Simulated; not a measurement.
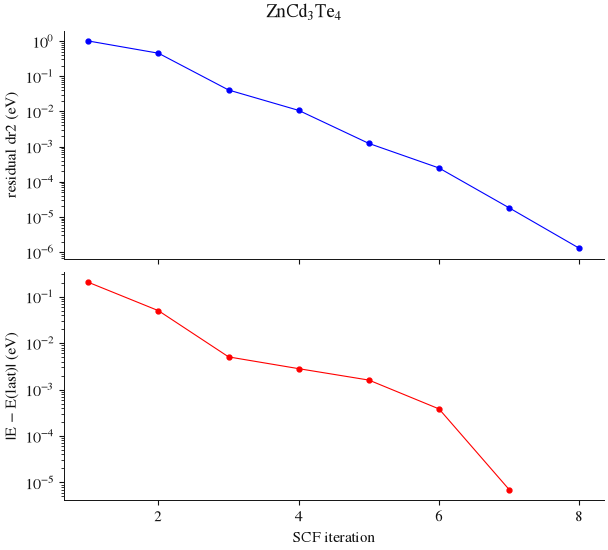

The plot shows the SCF iterations of a calculation: density residual dr2, distance of the Harris–Foulkes energy from its last value.

ZnCd3Te4 (8 atoms in the cell), run with an electronic-structure code.

```
crystal:
  lattice:
    - [6.374557956, 0.0, 0.0]
    - [0.0, 6.374557956, 0.0]
    - [0.0, 0.0, 6.374557956]
  atoms:
    - { symbol: Zn, position: [0.0, 0.0, 0.0] }
    - { symbol: Cd, position: [0.0, 0.5, 0.5] }
    - { symbol: Cd, position: [0.5, 0.0, 0.5] }
    - { symbol: Cd, position: [0.5, 0.5, 0.0] }
    - { symbol: Te, position: [0.7605960592, 0.7605960592, 0.2394039408] }
    - { symbol: Te, position: [0.7605960592, 0.2394039408, 0.7605960592] }
    - { symbol: Te, position: [0.2394039408, 0.7605960592, 0.7605960592] }
    - { symbol: Te, position: [0.2394039408, 0.2394039408, 0.2394039408] }
basis:
  ecutwfc: 420
kpoints:
  mp_grid: { grid: [4, 4, 4] }
hamiltonian:
  xc: pbe
  pseudopotentials: { kind: paw_fr }
scf:
  occupations: { method: gaussian, width: 0.02 }
output:
  forces: true
  eigenvalues: true
  stress: true
magnetization:
  noncollinear: true
  spin_orbit: true
```

Command:
```bash
dft run input.yaml --threads 1 --pin off --max-ram 2560MiB --backend cpu --events-out ev --progress --plain --runs-dir out
```

Was self-consistency reached?

It did not finish: the time limit cut it off after 8 iterations. The residual is still falling at the last step (down to 1.3 × 10⁻⁶). From the first spectrum the program read the system as an insulator and chose the Resta preconditioner.

What is the residual at the start and at the end?

It starts near 1 and ends near 10⁻⁶ eV.

The run behind this (8 atoms in its input) was stopped at its time limit after 94 s of wall time on one thread of Intel Xeon at 2.7 GHz, with a peak memory of 1.6 GiB. The host was shared, so the time is rough. The program was a development build.
